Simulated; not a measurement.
The crystal is Sb2S3 (Stibnite).

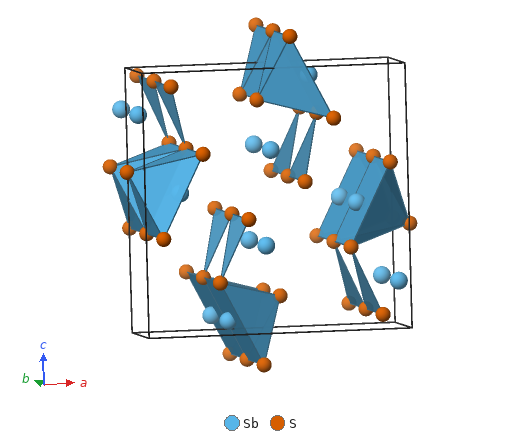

The structure (antimony blue, sulfur orange). 1×2×1 cells are drawn. Some periodic images of atoms are drawn too.

Symmetry: Pnma, No. 62, orthorhombic system. The conventional cell has a = 11.311 Å, b = 3.839 Å, c = 11.223 Å, α = 90.00°, β = 90.00°, γ = 90.00°. Sb has 6 S at 2.52 to 3.16 Å nearest. Nearest to Sb lie 5 S at 2.46 to 2.85 Å. Nearest to S lie 3 Sb at 2.52 to 2.68 Å. Nearest to S lie 5 Sb at 2.46 to 3.11 Å. S has 3 Sb at 2.54 to 3.16 Å nearest. Farther neighbours and most contacts between anions are not listed.

```yaml
crystal:
  lattice:
    - [11.31100, 0.00000, 0.00000]
    - [0.00000, 3.83890, 0.00000]
    - [0.00000, 0.00000, 11.22300]
  atoms:
    - { symbol: Sb, position: [0.47061, 0.25000, 0.32595] }
    - { symbol: Sb, position: [0.02939, 0.75000, 0.82595] }
    - { symbol: Sb, position: [0.97061, 0.25000, 0.17405] }
    - { symbol: Sb, position: [0.52939, 0.75000, 0.67405] }
    - { symbol: Sb, position: [0.35059, 0.75000, 0.03602] }
    - { symbol: Sb, position: [0.14941, 0.25000, 0.53602] }
    - { symbol: Sb, position: [0.85059, 0.75000, 0.46398] }
    - { symbol: Sb, position: [0.64941, 0.25000, 0.96398] }
    - { symbol: S, position: [0.29214, 0.25000, 0.19181] }
    - { symbol: S, position: [0.20786, 0.75000, 0.69181] }
    - { symbol: S, position: [0.79214, 0.25000, 0.30819] }
    - { symbol: S, position: [0.70786, 0.75000, 0.80819] }
    - { symbol: S, position: [0.54980, 0.75000, 0.12300] }
    - { symbol: S, position: [0.95020, 0.25000, 0.62300] }
    - { symbol: S, position: [0.04980, 0.75000, 0.37700] }
    - { symbol: S, position: [0.45020, 0.25000, 0.87700] }
    - { symbol: S, position: [0.37510, 0.75000, 0.43890] }
    - { symbol: S, position: [0.12490, 0.25000, 0.93890] }
    - { symbol: S, position: [0.87510, 0.75000, 0.06110] }
    - { symbol: S, position: [0.62490, 0.25000, 0.56110] }
```

The cell and positions come from the Crystallography Open Database and are kept as given unless a step says otherwise. Spin-orbit coupling is left out unless a run names it. PAW set soft_2, made with PBE.

Gaps computed with an electronic-structure code without a self-energy: LDA 1.21 eV, PBE 1.30 eV and PBE+SOC 1.25 eV. The mean ε∞ by PBE perturbation theory is 12.67.

**Question.** Estimate the G0W0@PBE gap with 2×4×2 mesh, 1454 empty bands, screening to 120 eV, default PAW files.

About 1.66 eV: on its mesh the run moves the gap from 1.31 eV by +0.36 eV. Among the scalar-relativistic levels given, PBE is nearest (−0.36 eV). One-shot corrections scale roughly with one over ε∞, here 0.08. Spin-orbit coupling is not in that value; its −0.06 eV at the PBE level would bring it to about 1.60 eV. Bands and cutoff are finite, so the gap is not at the basis limit. The miss can reach some tenths of an eV and take either sign; the mesh is an error of its own. The 2×4×2 mesh is coarse for this cell (its supercell is 15 Å along the shortest edge). The RPA ε∞ on it, from the PBE start, is 8.71, 13.04 and 13.33; such meshes misread the long-range screening, most where the gap is narrow. The many-body steps are scalar-relativistic: spin-orbit coupling is not in them.

Wall times in the study that this comes from, which may hold more runs than are used here (Sb2S3, 20 atoms, cutoff 420 eV), all on 1 × NVIDIA GB200 with 32 threads of Arm Neoverse V2, shared host:

| run | level | k-mesh | empty bands | screening cutoff | frequencies | wall time |
| --- | --- | --- | --- | --- | --- | --- |
| SCF and bands | PBE | 2×6×2 | – | – | – | 2.3 s |
| G0W0 | PBE | 2×4×2 | 1454 | 120 eV | contour deformation | 70 s |
| SCF and bands | PBE, spin-orbit | 2×6×2 | – | – | – | 3.2 s |
| dielectric response | PBE | 2×6×2 | – | – | – | 20 s |
| SCF and bands | LDA | 2×6×2 | – | – | – | 1.7 s |

[Paths, hosts, dates, memory and timing lines, banners, echoed tables and standing remarks are left out of the program output.]

[Logs are printed without paths, hosts, clocks, repeated set-up lines and the standing remarks that a program may print on its own settings, such as how far it seeks lower states.]

[Runs of the session that timed out or met a known fault of the program may be left out.]

[Cells called generated may have been cut or substituted from an entry of the Crystallography Open Database or the Materials Project.]

[Hosts, paths, dates, database ids (printed as entryN), source tags and the programs' standing remarks are cut or masked in the printed files.]
